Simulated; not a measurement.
System: CuPd4 (slab).

The calculation's input:

```
crystal:
  lattice:
    - [2.7145474424, 0.0, 0.0]
    - [0.0, 2.7145474424, 0.0]
    - [0.0, 0.0, 24.758424713]
  atoms:
    - { symbol: Pd, position: [0.5, 0.5, 0.3433174807] }
    - { symbol: Pd, position: [0.0, 0.0, 0.4208456324] }
    - { symbol: Pd, position: [0.5, 0.5, 0.4980296769] }
    - { symbol: Pd, position: [0.0, 0.0, 0.5741103515] }
    - { symbol: Cu, position: [0.5, 0.5, 0.6516597119] }
basis:
  ecutwfc: 420
kpoints:
  mp_grid: { grid: [11, 11, 1] }
hamiltonian:
  xc: lda
scf:
  occupations: { method: gaussian, width: 0.1 }
output:
  forces: true
  eigenvalues: true
  write_density: true
  write_potential: true
  elf: true
  volumetric_format: npy
relax:
  adjacent_minimum: "off"
  f_tol: 0.03
  max_steps: 70
  constraints: [{ sites: [0, 1] }]
efield:
  axis: 3
  dipole_correction: true
```

Run with:

```sh
dft run input.yaml --threads 1 --pin off --max-ram 2560MiB --backend cpu --events-out ev --progress --plain --runs-dir out
```

The fields are those of the run's last geometry, not of the input's.

Computed without spin polarisation.

These are results of DFT LDA, scalar-relativistic, plane waves, PAW, not measurements.

Question: Predict the valence pseudo-density and electron localisation function between the atoms.

Answer: Pd–Pd (2.71 Å): ρ is about 0.31 e/Å³ halfway; the ELF is about 0.20 at the midpoint: no localised pair shows between them.
Cu–Cu (2.71 Å): the density is about 0.24 e/Å³ at the midpoint; the ELF is about 0.25 at the midpoint (no shared electron pair shows on this line).

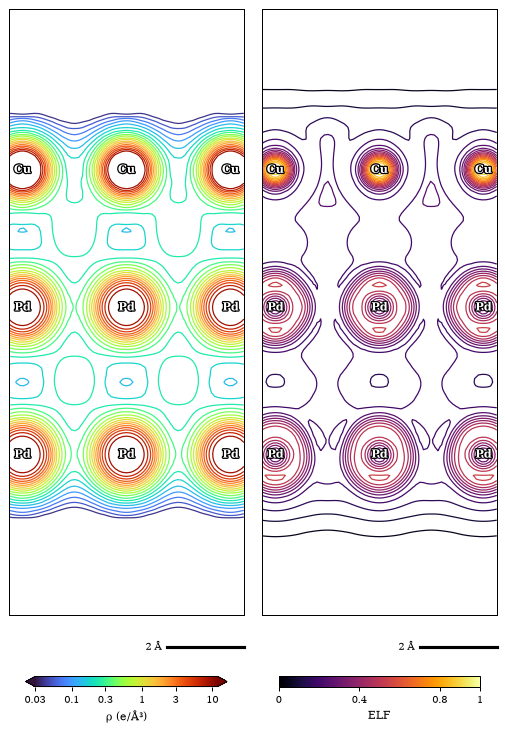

Computed valence pseudo-density and electron localisation function on the (100) plane of the calculation cell, a cut from vacuum to vacuum, in this order. 

In a PAW calculation such maps are meaningful between the atoms, not at the nuclei.

Time and hardware: a run of the LDA relaxation behind this (5 atoms in its input) took 2.3 min of wall time on one thread of Arm Neoverse V1, with a peak memory of 0.46 GiB. The host was shared, and the program was a development build.
